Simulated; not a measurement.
**Ag_Mg in MgF2 (P4_2/mnm), charge +1**

How does the lattice of MgF2 (P4_2/mnm) respond to Ag_Mg at charge +1, and which states lie at the filling edge? The model is a cell of 72 host atoms with 1 Mg taken out and 1 Ag put in.

Calculated with an electronic-structure code; plane-wave PAW DFT, PBEsol; relaxation and single points of a defect supercell at fixed charge in a uniform background.

## Step 1: Starting point

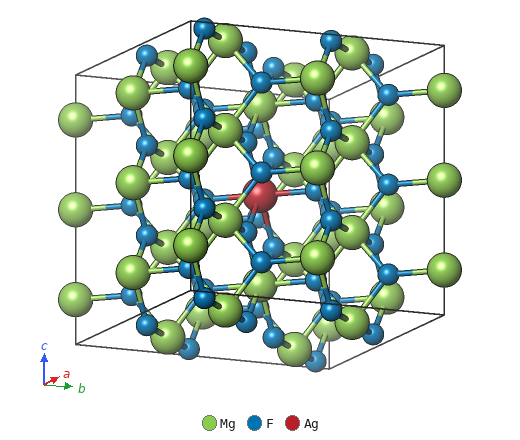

Start, viewed from a free direction; magnesium green, fluorine blue, silver red. Some periodic images of atoms are drawn too.

The cell holds 72 atoms: 23 Mg, 48 F and 1 Ag. Its edges and angles: a = 9.279 Å, b = 9.279 Å, c = 9.191 Å, α = 90.0°, β = 90.0°, γ = 90.0°. It derives from MgF2 (space group P4_2/mnm). Nearest the centre at fractional (0.500, 0.500, 0.667): Ag68 at 0.00 Å, F15 at 1.99 Å, F71 at 1.99 Å, F28 at 2.00 Å, F54 at 2.00 Å, F34 at 2.00 Å, F48 at 2.00 Å, Mg62 at 3.06 Å. The cell carries charge +1.

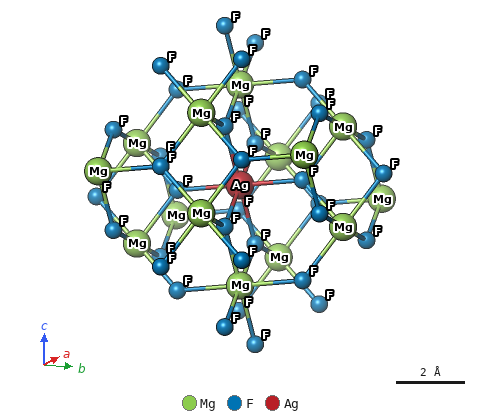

The atoms within 5 Å of the centre.

Screening for the image-charge correction: ε∞ = (2.03, 2.03, 2.06), ε0 = (5.73, 5.73, 4.84), from a response run on this crystal (DFPT, PBEsol) at that run's own cell.

The cell's shortest repeat is 9.2 Å.

## Step 2: Relaxation, PBEsol

Each atom starts 0.05 Å or so off its site in a random direction: a symmetric start keeps its symmetry, and would miss off-centre moves and Jahn–Teller distortions. Forces are taken at one point at (¼, ¼, ¼). The cell holds 1 electron fewer than the neutral one, with a uniform background that keeps it neutral on the whole.

A first try with fixed occupations did not converge (204 cycles in all, 3.3 min). This run has a Fermi–Dirac width of 0.01 eV.

Input file qp1.relax_smeared/input.yaml:

```yaml
crystal:
  lattice:
    - [9.27873723, 0.0, 0.0]
    - [0.0, 9.27873723, 0.0]
    - [0.0, 0.0, 9.19092355]
  atoms:
    - { symbol: Mg, position: [0.25, 0.25, 0.16666667] }
    - { symbol: Mg, position: [0.0, 0.0, 0.0] }
    - { symbol: F, position: [0.34826869, 0.34826869, 0.0] }
    - { symbol: F, position: [0.40173131, 0.09826869, 0.16666667] }
    - { symbol: F, position: [0.15173131, 0.15173131, 0.0] }
    - { symbol: F, position: [0.09826869, 0.40173131, 0.16666667] }
    - { symbol: Mg, position: [0.25, 0.25, 0.5] }
    - { symbol: Mg, position: [0.0, 0.0, 0.33333333] }
    - { symbol: F, position: [0.34826869, 0.34826869, 0.33333333] }
    - { symbol: F, position: [0.40173131, 0.09826869, 0.5] }
    - { symbol: F, position: [0.15173131, 0.15173131, 0.33333333] }
    - { symbol: F, position: [0.09826869, 0.40173131, 0.5] }
    - { symbol: Mg, position: [0.25, 0.25, 0.83333333] }
    - { symbol: Mg, position: [0.0, 0.0, 0.66666667] }
    - { symbol: F, position: [0.34826869, 0.34826869, 0.66666667] }
    - { symbol: F, position: [0.40173131, 0.09826869, 0.83333333] }
    - { symbol: F, position: [0.15173131, 0.15173131, 0.66666667] }
    - { symbol: F, position: [0.09826869, 0.40173131, 0.83333333] }
    - { symbol: Mg, position: [0.25, 0.75, 0.16666667] }
    - { symbol: Mg, position: [0.0, 0.5, 0.0] }
    - { symbol: F, position: [0.34826869, 0.84826869, 0.0] }
    - { symbol: F, position: [0.40173131, 0.59826869, 0.16666667] }
    - { symbol: F, position: [0.15173131, 0.65173131, 0.0] }
    - { symbol: F, position: [0.09826869, 0.90173131, 0.16666667] }
    - { symbol: Mg, position: [0.25, 0.75, 0.5] }
    - { symbol: Mg, position: [0.0, 0.5, 0.33333333] }
    - { symbol: F, position: [0.34826869, 0.84826869, 0.33333333] }
    - { symbol: F, position: [0.40173131, 0.59826869, 0.5] }
    - { symbol: F, position: [0.15173131, 0.65173131, 0.33333333] }
    - { symbol: F, position: [0.09826869, 0.90173131, 0.5] }
    - { symbol: Mg, position: [0.25, 0.75, 0.83333333] }
    - { symbol: Mg, position: [0.0, 0.5, 0.66666667] }
    - { symbol: F, position: [0.34826869, 0.84826869, 0.66666667] }
    - { symbol: F, position: [0.40173131, 0.59826869, 0.83333333] }
    - { symbol: F, position: [0.15173131, 0.65173131, 0.66666667] }
    - { symbol: F, position: [0.09826869, 0.90173131, 0.83333333] }
    - { symbol: Mg, position: [0.75, 0.25, 0.16666667] }
    - { symbol: Mg, position: [0.5, 0.0, 0.0] }
    - { symbol: F, position: [0.84826869, 0.34826869, 0.0] }
    - { symbol: F, position: [0.90173131, 0.09826869, 0.16666667] }
    - { symbol: F, position: [0.65173131, 0.15173131, 0.0] }
    - { symbol: F, position: [0.59826869, 0.40173131, 0.16666667] }
    - { symbol: Mg, position: [0.75, 0.25, 0.5] }
    - { symbol: Mg, position: [0.5, 0.0, 0.33333333] }
    - { symbol: F, position: [0.84826869, 0.34826869, 0.33333333] }
    - { symbol: F, position: [0.90173131, 0.09826869, 0.5] }
    - { symbol: F, position: [0.65173131, 0.15173131, 0.33333333] }
    - { symbol: F, position: [0.59826869, 0.40173131, 0.5] }
    - { symbol: Mg, position: [0.75, 0.25, 0.83333333] }
    - { symbol: Mg, position: [0.5, 0.0, 0.66666667] }
    - { symbol: F, position: [0.84826869, 0.34826869, 0.66666667] }
    - { symbol: F, position: [0.90173131, 0.09826869, 0.83333333] }
    - { symbol: F, position: [0.65173131, 0.15173131, 0.66666667] }
    - { symbol: F, position: [0.59826869, 0.40173131, 0.83333333] }
    - { symbol: Mg, position: [0.75, 0.75, 0.16666667] }
    - { symbol: Mg, position: [0.5, 0.5, 0.0] }
    - { symbol: F, position: [0.84826869, 0.84826869, 0.0] }
    - { symbol: F, position: [0.90173131, 0.59826869, 0.16666667] }
    - { symbol: F, position: [0.65173131, 0.65173131, 0.0] }
    - { symbol: F, position: [0.59826869, 0.90173131, 0.16666667] }
    - { symbol: Mg, position: [0.75, 0.75, 0.5] }
    - { symbol: Mg, position: [0.5, 0.5, 0.33333333] }
    - { symbol: F, position: [0.84826869, 0.84826869, 0.33333333] }
    - { symbol: F, position: [0.90173131, 0.59826869, 0.5] }
    - { symbol: F, position: [0.65173131, 0.65173131, 0.33333333] }
    - { symbol: F, position: [0.59826869, 0.90173131, 0.5] }
    - { symbol: Mg, position: [0.75, 0.75, 0.83333333] }
    - { symbol: Ag, position: [0.5, 0.5, 0.66666667] }
    - { symbol: F, position: [0.84826869, 0.84826869, 0.66666667] }
    - { symbol: F, position: [0.90173131, 0.59826869, 0.83333333] }
    - { symbol: F, position: [0.65173131, 0.65173131, 0.66666667] }
    - { symbol: F, position: [0.59826869, 0.90173131, 0.83333333] }
  host:
    repeats: [2, 2, 3]
    atoms:
      - { symbol: Mg, position: [0.5, 0.5, 0.5] }
      - { symbol: Mg, position: [0.0, 0.0, 0.0] }
      - { symbol: F, position: [0.69653738, 0.69653738, 0.0] }
      - { symbol: F, position: [0.80346262, 0.19653738, 0.5] }
      - { symbol: F, position: [0.30346262, 0.30346262, 0.0] }
      - { symbol: F, position: [0.19653738, 0.80346262, 0.5] }
total_charge: 1
basis:
  ecutwfc: 420
  xc_grid: 2
hamiltonian:
  xc: pbesol
  pseudopotentials: { kind: paw, paw: { folder: soft_1 }, xc_functional: pbe }
kpoints:
  mp_grid: { grid: [1, 1, 1], shift: [0.25, 0.25, 0.25] }
scf:
  occupations: { method: fermi_dirac, width: 0.01 }
  max_iter: 80
output:
  forces: true
  charged_corrections:
    epsilon: [2.03, 2.03, 2.06]
    static_epsilon: [5.73, 5.73, 4.84]
    defect_position: [0.5, 0.5, 0.666667]
relax:
  f_tol: 0.02
  max_steps: 80
  random_displacement: { amplitude: 0.05, seed: 6845 }
checkpoint:
  write: "../qp1.relax_smeared.run"
  compress: false
  write_wavefunctions: true
  write_every: 100000
```

The run is started by

```bash
$ dft run input.yaml --threads 4 --pin off --max-ram 15073MiB --backend cpu --events-out ev --progress --plain --runs-dir out
```

Numbers of over 12 decimals in the logs are rounded to 6 here.

What it wrote:

```text
[... repeated set-up lines and file paths are left out, and long positions are rounded to six places ...]
Engine: dft, aarch64-unknown-linux-gnu
Pseudopotentials: kind: paw
Pseudopotential: Mg, paw, valence charge 10, recommended cutoff 420 eV (normal), soft_1/Mg.paw
Pseudopotential: F, paw, valence charge 7, recommended cutoff 420 eV (normal), soft_1/F.paw
Pseudopotential: Ag, paw, valence charge 19, recommended cutoff 420 eV (normal), soft_1/Ag.paw
Functional definition: PBEsol
  exchange = pbesol_x
  correlation = pbesol_c
Crystal: 72 atoms, lattice volume = 791.292 Å³
Basis set: ecut = 420 eV, 15483 PW (Γ), exchange–correlation on 128×128×128 points (8 copies of the dense FFT grid, shifted against one another)
Bands: 364, of which v1, the nominal top of the filled ones, is band 292 counted from 1 (291 counted from 0)
Symmetry: 1 space group operations
k-points: 1
Non-local potential: Mg, projectors of the file, l = 0: 3, l = 1: 2, l = 2: 1
Non-local potential: F, projectors of the file, l = 0: 2, l = 1: 2, l = 2: 1
Non-local potential: Ag, projectors of the file, l = 0: 3, l = 1: 2, l = 2: 2, l = 3: 1
PAW form: soft (Blöchl's): semilocal exchange-correlation on the pseudo side does not see the compensation charge
PAW frozen core: Mg, regenerated for the run's functional, and the local potential with it (the file was generated under x = pbe(κ = 0.804, μ = 0.219515), c = pbe(β = 0.066725))
PAW frozen core: F, regenerated for the run's functional, and the local potential with it (the file was generated under x = pbe(κ = 0.804, μ = 0.219515), c = pbe(β = 0.066725))
PAW frozen core: Ag, regenerated for the run's functional, and the local potential with it (the file was generated under x = pbe(κ = 0.804, μ = 0.219515), c = pbe(β = 0.066725))
PAW one-centre angular grid: Mg, 110 points (default); XC on 64 Gauss nodes
PAW one-centre angular grid: F, 110 points (default); XC on 64 Gauss nodes
PAW one-centre angular grid: Ag, 590 points (default); XC on 64 Gauss nodes
Initial density: superposition of atomic densities (chi_scale 0.1, normalization cell, long waves kept (reshape's long-wave potential 0.33 eV rms))
Initial wavefunctions: pseudopotential atomic-orbital guess
Functional: x = pbesol(κ = 0.804, μ = 0.123457), c = pbesol(β = 0.046)
SCF iter   1: F=—  HF=-90065.346923 eV  |F-HF|=—  |Δ(HF+E_count)|=         —  Δρ=1.28e-1  dr2=1.06e2  ethr=3.10e-3  ⟨swp⟩=6.0  Hψ=1407  notcnv=0  defer=22
preconditioner: auto → Resta (q_TF=auto, 2.594 Å⁻¹)  ε∞=3.0  [insulator: Δε(μ)=0.179 eV  Ē_g=18.273 eV  σ=0.010 eV  W_gap=1.00  n_scr=250 (ndim 8)  ℏωp=26.1 eV  f_vac=0.006  D(μ)=0.05/eV (n_scr^D=0)  ε∞_Penn≈3.0]
SCF iter   2: F=—  HF=-90040.901517 eV  |F-HF|=—  |Δ(HF+E_count)|=    2.44e1  Δρ=5.61e-2  dr2=2.23e1  ethr=3.10e-3  ⟨swp⟩=3.0  Hψ=725  notcnv=0  defer=67
SCF iter   3: F=—  HF=-90037.042986 eV  |F-HF|=—  |Δ(HF+E_count)|=    3.86e0  Δρ=3.74e-2  dr2=8.82e0  ethr=3.10e-3  ⟨swp⟩=2.0  Hψ=716  notcnv=0  defer=67
SCF iter   4: F=—  HF=-90036.265645 eV  |F-HF|=—  |Δ(HF+E_count)|=   7.77e-1  Δρ=2.91e-2  dr2=4.18e0  ethr=1.51e-3  ⟨swp⟩=2.0  Hψ=716  notcnv=0  defer=67
SCF iter   5: F=—  HF=-90035.282599 eV  |F-HF|=—  |Δ(HF+E_count)|=   9.83e-1  Δρ=1.92e-2  dr2=1.64e0  ethr=7.16e-4  ⟨swp⟩=2.0  Hψ=692  notcnv=0  defer=67
SCF iter   6: F=—  HF=-90034.806885 eV  |F-HF|=—  |Δ(HF+E_count)|=   4.76e-1  Δρ=7.33e-3  dr2=2.53e-1  ethr=2.81e-4  ⟨swp⟩=3.0  Hψ=599  notcnv=0  defer=67
SCF iter   7: F=—  HF=-90034.897910 eV  |F-HF|=—  |Δ(HF+E_count)|=   9.10e-2  Δρ=1.80e-2  dr2=1.27e0  ethr=4.33e-5  ⟨swp⟩=2.0  Hψ=692  notcnv=0  defer=67  recentre
SCF iter   8: F=—  HF=-90034.813860 eV  |F-HF|=—  |Δ(HF+E_count)|=   8.41e-2  Δρ=9.27e-3  dr2=3.89e-1  ethr=4.33e-5  ⟨swp⟩=2.0  Hψ=592  notcnv=0  defer=67
SCF iter   9: F=—  HF=-90034.804217 eV  |F-HF|=—  |Δ(HF+E_count)|=   9.64e-3  Δρ=4.27e-3  dr2=8.25e-2  ethr=4.33e-5  ⟨swp⟩=1.0  Hψ=297  notcnv=0  defer=67
SCF iter  10: F=—  HF=-90034.803482 eV  |F-HF|=—  |Δ(HF+E_count)|=   7.35e-4  Δρ=2.48e-3  dr2=2.84e-2  ethr=1.41e-5  ⟨swp⟩=1.0  Hψ=297  notcnv=0  defer=67
SCF iter  11: F=—  HF=-90034.803271 eV  |F-HF|=—  |Δ(HF+E_count)|=   2.11e-4  Δρ=1.23e-3  dr2=7.37e-3  ethr=4.86e-6  ⟨swp⟩=2.0  Hψ=298  notcnv=0  defer=67
SCF iter  12: F=—  HF=-90034.805067 eV  |F-HF|=—  |Δ(HF+E_count)|=   1.80e-3  Δρ=6.87e-4  dr2=2.12e-3  ethr=1.26e-6  ⟨swp⟩=1.0  Hψ=297  notcnv=0  defer=67
SCF iter  13: F=—  HF=-90034.805058 eV  |F-HF|=—  |Δ(HF+E_count)|=   9.39e-6  Δρ=3.69e-4  dr2=6.41e-4  ethr=3.62e-7  ⟨swp⟩=1.0  Hψ=297  notcnv=0  defer=67
SCF iter  14: F=—  HF=-90034.805049 eV  |F-HF|=—  |Δ(HF+E_count)|=   8.64e-6  Δρ=1.38e-4  dr2=9.39e-5  ethr=1.10e-7  ⟨swp⟩=1.0  Hψ=297  notcnv=0  defer=67
SCF iter  15: F=—  HF=-90034.805050 eV  |F-HF|=—  |Δ(HF+E_count)|=   3.36e-7  Δρ=1.61e-4  dr2=1.18e-4  ethr=1.61e-8  ⟨swp⟩=1.0  Hψ=297  notcnv=0  defer=67
SCF iter  16: F=-90034.805046 eV  HF=-90034.805047 eV  |F-HF|=1.52e-6  |Δ(HF+E_count)|=   2.12e-6  Δρ=1.76e-5  dr2=1.59e-6  ethr=1.71e-9  ⟨swp⟩=3.0  Hψ=938  notcnv=0
SCF 1 converged in 16 iterations: F = -90034.805046 eV  dr2 = 1.59e-6
  greatest PAW one-centre occupation: 1.002 electrons in one spin orbital (limit 2), on the Ag atom at site 67 (counted from 0), in its partial waves of l = 0
relax step   1: F+E_penalty+E_count = -90034.80504592 eV  Δ(F+E_penalty+E_count) = +0.000e0 eV  max|allowed force component| = 1.869e0 eV/Å  Δτ_max = 0.0000 Å  (16 SCF iters, dr2 threshold 1.00e-5 eV, accepted)
[... the SCF cycles and remarks between the steps are left out from here to the last step ...]
relax step   2: F+E_penalty+E_count = -90035.82340563 eV  Δ(F+E_penalty+E_count) = -1.018e0 eV  max|allowed force component| = 1.080e0 eV/Å  Δτ_max = 0.0708 Å  (13 SCF iters, dr2 threshold 1.00e-4 eV, accepted)
relax step   3: F+E_penalty+E_count = -90036.14900287 eV  Δ(F+E_penalty+E_count) = -3.256e-1 eV  max|allowed force component| = 1.139e0 eV/Å  Δτ_max = 0.1947 Å  (8 SCF iters, dr2 threshold 7.29e-5 eV, accepted)
relax step   4: F+E_penalty+E_count = -90036.33518959 eV  Δ(F+E_penalty+E_count) = -1.862e-1 eV  max|allowed force component| = 2.898e-1 eV/Å  Δτ_max = 0.1264 Å  (15 SCF iters, dr2 threshold 1.00e-4 eV, accepted)
relax step   5: F+E_penalty+E_count = -90036.37028714 eV  Δ(F+E_penalty+E_count) = -3.510e-2 eV  max|allowed force component| = 6.608e-2 eV/Å  Δτ_max = 0.0421 Å  (12 SCF iters, dr2 threshold 5.44e-6 eV, accepted)
SCF iter   1: F=—  HF=-90036.415942 eV  |F-HF|=—  |Δ(HF+E_count)|=         —  Δρ=1.07e-2  dr2=5.87e-1  ethr=9.00e-5  ⟨swp⟩=5.0  Hψ=918  notcnv=0  defer=67
SCF iter   2: F=—  HF=-90036.775830 eV  |F-HF|=—  |Δ(HF+E_count)|=   3.60e-1  Δρ=2.37e-2  dr2=2.86e0  ethr=9.00e-5  ⟨swp⟩=3.0  Hψ=718  notcnv=0  defer=67  recentre
SCF iter   3: F=—  HF=-90036.393382 eV  |F-HF|=—  |Δ(HF+E_count)|=   3.82e-1  Δρ=4.57e-3  dr2=9.51e-2  ethr=9.00e-5  ⟨swp⟩=3.0  Hψ=570  notcnv=0  defer=67
SCF iter   4: F=—  HF=-90036.384911 eV  |F-HF|=—  |Δ(HF+E_count)|=   8.47e-3  Δρ=3.52e-3  dr2=5.37e-2  ethr=1.63e-5  ⟨swp⟩=2.0  Hψ=422  notcnv=0  defer=67
SCF iter   5: F=—  HF=-90036.374732 eV  |F-HF|=—  |Δ(HF+E_count)|=   1.02e-2  Δρ=1.23e-3  dr2=7.36e-3  ethr=9.20e-6  ⟨swp⟩=3.0  Hψ=595  notcnv=0  defer=67
SCF iter   6: F=—  HF=-90036.373810 eV  |F-HF|=—  |Δ(HF+E_count)|=   9.22e-4  Δρ=1.12e-3  dr2=5.81e-3  ethr=1.26e-6  ⟨swp⟩=2.0  Hψ=594  notcnv=0  defer=67
SCF iter   7: F=—  HF=-90036.373530 eV  |F-HF|=—  |Δ(HF+E_count)|=   2.81e-4  Δρ=7.05e-4  dr2=2.50e-3  ethr=9.94e-7  ⟨swp⟩=1.0  Hψ=297  notcnv=0  defer=67
SCF iter   8: F=—  HF=-90036.373473 eV  |F-HF|=—  |Δ(HF+E_count)|=   5.69e-5  Δρ=3.70e-4  dr2=6.78e-4  ethr=4.27e-7  ⟨swp⟩=1.0  Hψ=297  notcnv=0  defer=67
SCF iter   9: F=—  HF=-90036.373356 eV  |F-HF|=—  |Δ(HF+E_count)|=   1.17e-4  Δρ=1.84e-4  dr2=1.65e-4  ethr=1.16e-7  ⟨swp⟩=1.0  Hψ=297  notcnv=0  defer=67
SCF iter  10: F=—  HF=-90036.373393 eV  |F-HF|=—  |Δ(HF+E_count)|=   3.70e-5  Δρ=3.54e-5  dr2=5.93e-6  ethr=2.82e-8  ⟨swp⟩=2.0  Hψ=422  notcnv=0  defer=67
SCF iter  11: F=—  HF=-90036.375346 eV  |F-HF|=—  |Δ(HF+E_count)|=   1.95e-3  Δρ=1.03e-5  dr2=5.36e-7  ethr=1.02e-9  ⟨swp⟩=2.0  Hψ=590  notcnv=0  defer=67
SCF iter  12: F=-90036.375346 eV  HF=-90036.375346 eV  |F-HF|=5.24e-8  |Δ(HF+E_count)|=   7.05e-8  Δρ=3.44e-6  dr2=5.91e-8  ethr=1.71e-11  ⟨swp⟩=3.0  Hψ=1155  notcnv=0
SCF 6 converged in 12 iterations: F = -90036.375346 eV  dr2 = 5.91e-8
relax step   6: F+E_penalty+E_count = -90036.37534586 eV  Δ(F+E_penalty+E_count) = -5.059e-3 eV  max|allowed force component| = 1.351e-2 eV/Å  Δτ_max = 0.0259 Å  (12 SCF iters, accepted)
NSCF: frozen V_eff on 1 k-points
the band table was solved once a step of the walk had ended and its energy, with any forces and stress, was formed, with the checks that follow a solve (1384 applications of the Hamiltonian). They found nothing against the state; [...]
SCF converged after 12 iterations
Free energy (F): -90036.375346 eV
Harris-Foulkes:  -90036.375346 eV  (|F-HF|=5.24e-8)
Internal energy: -90036.374034 eV  (E = F + TS)
E sigma→0 (E₀):  -90036.374690 eV
Entropy (-TS):   -0.001311 eV (-0.018 meV/atom)
Fermi energy:    3.196105 eV
--- Per-component energies (eV) ---
  E_band       = -9913.735555
  E_kinetic    = 11624.571907
  E_local      = -67532.903433  (includes V_loc(G=0)·N_el)
  E_nonlocal   = 8725.678386
  E_hartree    = 23970.402719
  E_xc         = -4427.669070
  E_vxc        = -5715.363553  (∫ρ·V_xc dr)
  E_paw        = -20064.941670  (= ΣΔE_a)
  E_vpaw       = -4956.555938  (= ΣTr[D̂ρ^β])
  E_aug_tail   = 0.030002  (compensation charges beyond the density's cutoff)
  E_ewald      = -42335.256698
  E_core_change = 3.713821  (= ΣΔE_core)
  E_smearing   = -0.001311  (= −TS)
  E_closure    = 0.000000  (closes the sum)
  E_deformation_potential = 13.008318  (in the stress; not in F)
  Σ components = -90036.375346   (vs F -90036.375346, Δ=0.00e0)
--- Forces (eV/Å), atoms counted from 1 ---
  atom   1  Mg     0.00065057     0.00013843    -0.00035318
  atom   2  Mg    -0.00063119     0.00068373    -0.00262152
  [... 12 atoms left out ...]
  atom  15  F     -0.00320975    -0.00307919     0.00057143
  [... 12 atoms left out ...]
  atom  28  F     -0.00370357     0.00310688    -0.00181981
  [... 5 atoms left out ...]
  atom  34  F     -0.00310950     0.00461533     0.00158529
  atom  35  F      0.00109659    -0.00023557    -0.00064281
  [... 12 atoms left out ...]
  atom  48  F      0.00304826    -0.00202094     0.00141247
  [... 5 atoms left out ...]
  atom  54  F      0.00361441    -0.00259482    -0.00105508
  [... 1 atom left out ...]
  atom  56  Mg    -0.00025839    -0.00209450     0.01351421
  [... 5 atoms left out ...]
  atom  62  Mg    -0.00004769     0.00062909    -0.01338038
  [... 5 atoms left out ...]
  atom  68  Ag     0.00141177    -0.00045767    -0.00151840
  [... 2 atoms left out ...]
  atom  71  F      0.00065529     0.00086456    -0.00021583
  [... 1 atom left out ...]
  max |Σ_I F_I| component: 1.05e-5 eV/Å
--- Charged-cell corrections in eV (Makov–Payne, q = +1.000 e, ε = [5.730, 5.730, 4.840]) ---
  F (periodic)     = -90036.375346  (uncorrected; the corrections below are reported, never added to it)
  E_corr1          = +0.406973  (monopole, q²α_M/2ε̄L, of the cell on which ε is isotropic)
  F Makov-Payne    = -90035.968373  (F + E_corr1; no measured alignment; for a localised charge, not one spread in a band: unchecked)
  no potential alignment in this run, which stands beside a crystal: run the host's input off dft write-host-input, and read the two finished runs by dft place-levels (neither reads a slab, a wire or a sheet, whose cell leaves a vacuum)
--- Band table (eV) ---
  k-point 0: bands = ["-88.4860", "-68.1746", "-68.1746", "-68.1737", [... 356 left out ...] "18.0309", "18.0395", "18.1067", "18.1583"]
--- Relaxed structure (6 steps of the walk, 6 accepted, 0 SCFs on fresh bases) ---
  F+E_penalty+E_count = -90036.37534586 eV   max|allowed force component| = 1.351e-2 eV/Å
  atoms:
    - { symbol: Mg, position: [0.250569, 0.250233, 0.167054] }
    - { symbol: Mg, position: [0.000200, -0.000386, 0.002373] }
    [... 12 atoms left out ...]
    - { symbol: F, position: [0.354476, 0.354094, 0.667095] }
    [... 12 atoms left out ...]
    - { symbol: F, position: [0.397615, 0.602188, 0.484757] }
    [... 5 atoms left out ...]
    - { symbol: F, position: [0.396827, 0.603009, 0.850922] }
    - { symbol: F, position: [0.153863, 0.650582, 0.667180] }
    [... 12 atoms left out ...]
    - { symbol: F, position: [0.603306, 0.396386, 0.483124] }
    [... 5 atoms left out ...]
    - { symbol: F, position: [0.602579, 0.397284, 0.849436] }
    [... 1 atom left out ...]
    - { symbol: Mg, position: [0.499747, 0.500094, 0.007690] }
    [... 5 atoms left out ...]
    - { symbol: Mg, position: [0.500396, 0.499415, 0.326429] }
    [... 5 atoms left out ...]
    - { symbol: Ag, position: [0.500124, 0.499716, 0.667064] }
    [... 2 atoms left out ...]
    - { symbol: F, position: [0.645770, 0.645364, 0.667016] }
    [... 1 atom left out ...]
```

Elapsed: 2 min, on 4 threads of Arm Neoverse V1, shared host; peak memory 1.9 GiB; 7.6 min of CPU time.

(Part 1 of 2 ends here.)

[Logs are printed without paths, hosts, clocks, repeated set-up lines and the standing remarks that a program may print on its own settings, such as how far it seeks lower states.]

[Hosts, paths, dates, database ids (printed as entryN), source tags and the programs' standing remarks are cut or masked in the printed files.]

[A defect's name tells the site on which it was built; relaxed atoms can leave that site.]

[For some hosts the program warned that the k-mesh of the response run may be too coarse for force constants and the static dielectric constant; such warnings are not shown here.]
